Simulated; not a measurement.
**A failed many-body run on Si3NiP4 (I-42m)**

What is wrong with this input for Si3NiP4 (I-42m)?

Main program and level: unnamed code; G0W0 on LDA, plane waves, PAW.

In doubt: one-shot GW on d or f shells is unsure, so the values of those runs are not to be relied on.

### 1. The structure

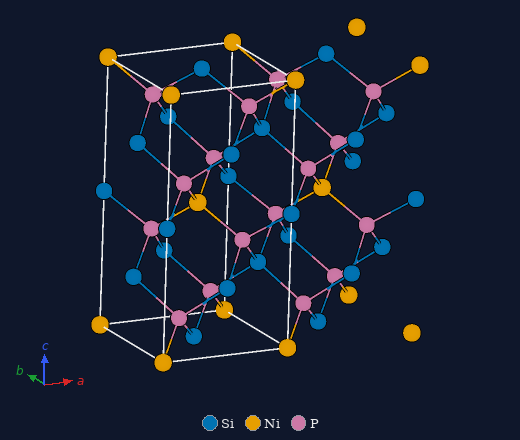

Start, viewed slightly off an axis; silicon blue, nickel orange, phosphorus pink. 2×1×1 cells are drawn. This picture shows the conventional cell, with its axes. Bonds to atoms that aren't drawn are left out. Some periodic images of atoms are drawn too.

The cell and positions come from the Crystallography Open Database and are kept as given unless a step says otherwise. The default PAW set here is soft_2. Its files were made with PBE.

### 2. First try

input.yaml

```yaml
crystal:
  lattice:
    - [-2.5799, 2.5799, 5.175]
    - [2.5799, -2.5799, 5.175]
    - [2.5799, 2.5799, -5.175]
  atoms:
    - { symbol: Si, position: [0.5, 0.5, 0.0] }
    - { symbol: Si, position: [0.25, 0.75, 0.5] }
    - { symbol: Si, position: [0.75, 0.25, 0.5] }
    - { symbol: Ni, position: [0.0, 0.0, 0.0] }
    - { symbol: P, position: [0.6386, 0.1242, 0.0] }
    - { symbol: P, position: [0.8758, 0.8758, 0.5144] }
    - { symbol: P, position: [0.1242, 0.6386, 0.0] }
    - { symbol: P, position: [0.3614, 0.3614, 0.4856] }
kpoints:
  mp_grid: { grid: [4, 4, 4] }
hamiltonian:
  xc: lda
scf:
  occupations: { method: fixed }
gw:
  n_empty_bands: 145
  ecut_chi: 60
  qp_bands: [v2, c2]
  qp_kpoints: band_edges
  screening: { model: contour_deformation }
  q_mesh: [5, 5, 5]
```

Run with:

```sh
> dft run input.yaml --threads 3 --pin off --max-ram 92160MiB --backend cpu --events-out ev --progress --plain --runs-dir out
```

Numbers of over 12 decimals in the logs are rounded to 6 here.

The log of the run:

```text
Error: 3 input errors — fix all and re-run
  1. invalid value for `gw.q_mesh`: axis 0: q-mesh dimension 5 must divide 4, the k-mesh dimension that kpoints.mp_grid.grid gives — every k−q must land on a point of the k-mesh
  2. invalid value for `gw.q_mesh`: axis 1: q-mesh dimension 5 must divide 4, the k-mesh dimension that kpoints.mp_grid.grid gives — every k−q must land on a point of the k-mesh
  3. invalid value for `gw.q_mesh`: axis 2: q-mesh dimension 5 must divide 4, the k-mesh dimension that kpoints.mp_grid.grid gives — every k−q must land on a point of the k-mesh
```

Wall time 0.06 s (3 threads of AMD EPYC 7R13 (Zen 3), shared host); peak memory 0.038 GiB.

**What went wrong?**

The input was rejected at the start.

The program's message: “Error: 3 input errors — fix all and re-run”

The fault: q mesh that doesn't divide the k mesh. Each q must join two points of the k mesh.

### 3. A better input

Now the one-shot GW correction: screening in the RPA, then the self-energy of the levels asked for.

input.yaml, as its differences from that of step 2:

```diff
@@ -21,4 +21,4 @@
 gw:
-  n_empty_bands: 145
-  ecut_chi: 60
+  n_empty_bands: 179
+  ecut_chi: 69
   qp_bands: [v2, c2]
@@ -26,2 +26 @@
   screening: { model: contour_deformation }
-  q_mesh: [5, 5, 5]
```

Run with:

```sh
> dft run input.yaml --threads 3 --pin off --max-ram 92160MiB --backend cuda --events-out ev --progress --plain --runs-dir out --devices 1 --max-vram 13GiB
```

The log of the run:

```text
GPUs: using 1 of 1 available (devices: 1).
[...]
device memory: the entry about to start is reckoned to put 2.6 GiB on a device that reports 25.2 GiB free (of which the cap on the GPU budget leaves the run 13.0 GiB)
GPU FFT provider: cuFFT
GPU libraries: cuBLAS 13.8.2, cuFFT 12.4.0, cuSOLVER 12.3.4
Crystal: 8 atoms, lattice volume = 137.777 Å³
Basis set: ecut = 420 eV, 2705 PW (Γ)
Bands: 33, of which v1, the nominal top of the filled ones, is band 25 counted from 1 (24 counted from 0)
Symmetry: 8 space group operations
[...]
k-points: 13 of 64 (time reversal used)
[...]
GPU buffer pool allocated for 91125 grid points (all kernels)
GPU transforms: local potential and band sums: pruned to the plane-wave sphere, on 45×45×45
[...]
SCF iter   1: F=—  HF=-10505.559935 eV  |F-HF|=—  |Δ(HF+E_count)|=         —  Δρ=8.50e-3  dr2=5.73e-2  ethr=1.77e-3  ⟨swp⟩=6.0  Hψ=1945  notcnv=0  defer=67
[...]
0    24      8.6150   -23.4964     2.5856   -21.2316  0.7228     8.9342     8.9359  root
     0    25      8.6150   -23.4964     2.5856   -21.2316  0.7228     8.9342     8.9359  root
     0    26      9.1160   -18.4789    -1.4615   -20.5044  0.7301     9.6841     9.6800  root
     0    27      9.3011   -12.5424    -3.0954   -16.2206  0.7504     9.8904     9.8839  root
     1    24      7.5608   -26.1219     3.6793   -22.8229  0.6793     7.9356     7.9410  root
     1    25      8.5054   -23.5047     2.6849   -21.1320  0.7193     8.8157     8.8175  root
     1    26      9.3967   -10.0368    -3.5271   -14.0759  0.7555     9.9147     9.9086  root
     1    27     10.6293    -9.5474    -4.1606   -14.2917  0.7418    11.2208    11.2130  root
[...]
12    24      7.5892   -20.9874     2.7517   -18.4649  0.7048     7.8168     7.8184  root
    12    25      7.6803   -30.6169     4.5077   -26.5896  0.6660     8.1523     8.1607  root
    12    26      8.9090    -9.1674    -3.5250   -13.1641  0.7597     9.3862     9.3807  root
    12    27      9.0048   -15.5602    -2.2307   -18.3442  0.7380     9.5624     9.5580  root
[key lines of the parts left out:]
SCF converged after 8 iterations
Free energy (F): -10505.548452 eV
Fermi energy:    8.615041 eV
```

The job ended after 19 s (1 × NVIDIA H100 80GB HBM3 (shared by 6 runs) with 3 threads; peak memory 1.3 GiB).

This step gave:

- bands summed: 204
- RPA ε∞ on this mesh (eigenvalues): 18.94, 18.94, 20.60
- plane waves in the screening matrix: 187
- q-points in the mesh: 64
- G0W0 gap on the mesh: 0.4448 eV
- k of the valence top: 0, 0, 0
- k of the conduction bottom: -0.5, -0.5, -0.5
- starting gap on the mesh: 0.2940 eV
- Z at the valence top: 0.7228
- Z at the conduction bottom: 0.7597
- least direct G0W0 gap on the computed points: 0.7441 eV

The gap on the mesh goes from 0.29 eV to 0.44 eV, a correction of +0.15 eV. Between the two edge states, bare exchange in place of the xc potential would open the gap by 6.26 eV, and correlation takes back 6.11 eV.

### 4. What came out

```yaml
first_try: refused after 0.06 s
better_run: G0W0 gap on the mesh 0.44 eV (4×4×4 mesh, 179 empty bands, screening to 69 eV)
```

In words: The second run differs in: empty bands, screening cutoff (eV) and q mesh. Bands and cutoff are finite, so the gap is not at the basis limit. The miss can reach some tenths of an eV and take either sign; the mesh is an error of its own. The 4×4×4 mesh is coarse for this cell (its supercell is 25 Å along the shortest edge). The RPA ε∞ on it, from the LDA start, is 18.94 and 20.60; such meshes misread the long-range screening, most where the gap is narrow. The runs have no spin polarisation. For a closed low-spin shell that is the natural state; where a d or f shell is open it is a constraint, and the gap is then not the crystal's own. With d states at the gap, one-shot GW leans hard on its start.

[Paths, hosts, dates, memory and timing lines, banners, echoed tables and standing remarks are left out of the program output.]

[Logs are printed without paths, hosts, clocks, repeated set-up lines and the standing remarks that a program may print on its own settings, such as how far it seeks lower states.]

[Runs of the session that timed out or met a known fault of the program may be left out.]

[Cells called generated may have been cut or substituted from an entry of the Crystallography Open Database or the Materials Project.]

[Hosts, paths, dates, database ids (printed as entryN), source tags and the programs' standing remarks are cut or masked in the printed files.]
